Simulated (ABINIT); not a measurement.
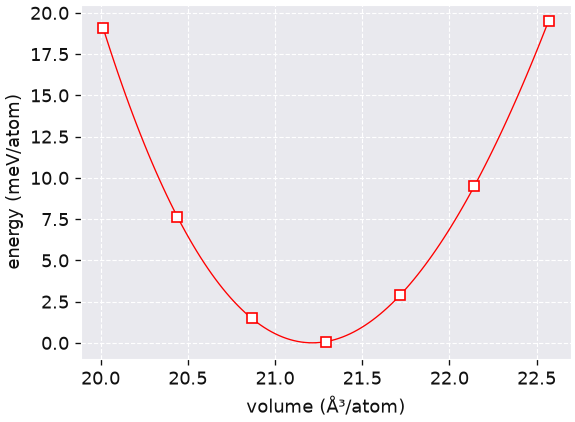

Plotted: energy against volume for SiGe, space group P6_3mc (No. 186).

Starting cell:
```yaml
crystal:
  lattice:
    - [3.90445, 0.00000, 0.00000]
    - [-1.95223, 3.38135, 0.00000]
    - [0.00000, 0.00000, 6.45078]
  atoms:
    - { symbol: Ge, position: [0.33333, 0.66667, 0.00039] }
    - { symbol: Ge, position: [0.66667, 0.33333, 0.50039] }
    - { symbol: Si, position: [0.33333, 0.66667, 0.37461] }
    - { symbol: Si, position: [0.66667, 0.33333, 0.87461] }
```

Computed with ABINIT 10.8.3: plane-wave DFT, no spin polarisation; energies at scaled volumes of the given cell, shape and fractions fixed, counted from the fit's minimum, third-order Birch-Murnaghan fit. Level: PBEsol.

```json
{"setting": "k mesh", "value": "8×8×4"}
{"setting": "occupations", "value": "Fermi–Dirac"}
{"setting": "smearing width", "value": "0.05 eV"}
{"setting": "potentials", "value": "PseudoDojo NC SR PBEsol v0.4.1 standard"}
{"setting": "wave cutoff", "value": "1061 eV"}
```

From this curve and the settings, what does the calculation give for the pressure at the same points?

The pressure falls from 5.36 GPa at volume 20.01 Å³/atom to −4.37 GPa at 22.57 Å³/atom, and changes sign near 21.21 Å³/atom.

```json
{"volume (Å³/atom)": "20.01", "pressure (GPa)": "5.36"}
{"volume (Å³/atom)": "20.44", "pressure (GPa)": "3.26"}
{"volume (Å³/atom)": "20.87", "pressure (GPa)": "1.37"}
{"volume (Å³/atom)": "21.29", "pressure (GPa)": "-0.31"}
{"volume (Å³/atom)": "21.72", "pressure (GPa)": "-1.82"}
{"volume (Å³/atom)": "22.14", "pressure (GPa)": "-3.17"}
{"volume (Å³/atom)": "22.57", "pressure (GPa)": "-4.37"}
```

Limits of the calculation: pressures at fixed basis lie under the slope of the energies; shape and atomic fractions are frozen while scaling, which makes layered, chain and framework solids too stiff.

Cost: the PBEsol equation of state behind this (4 atoms in its input) took 3.1 min of wall time on 4 MPI ranks of AMD EPYC 9R45 (Zen 5). The command was `mpirun --bind-to none -np 4 abinit run.abi > log 2>&1`. The host was shared, so the time is rough.
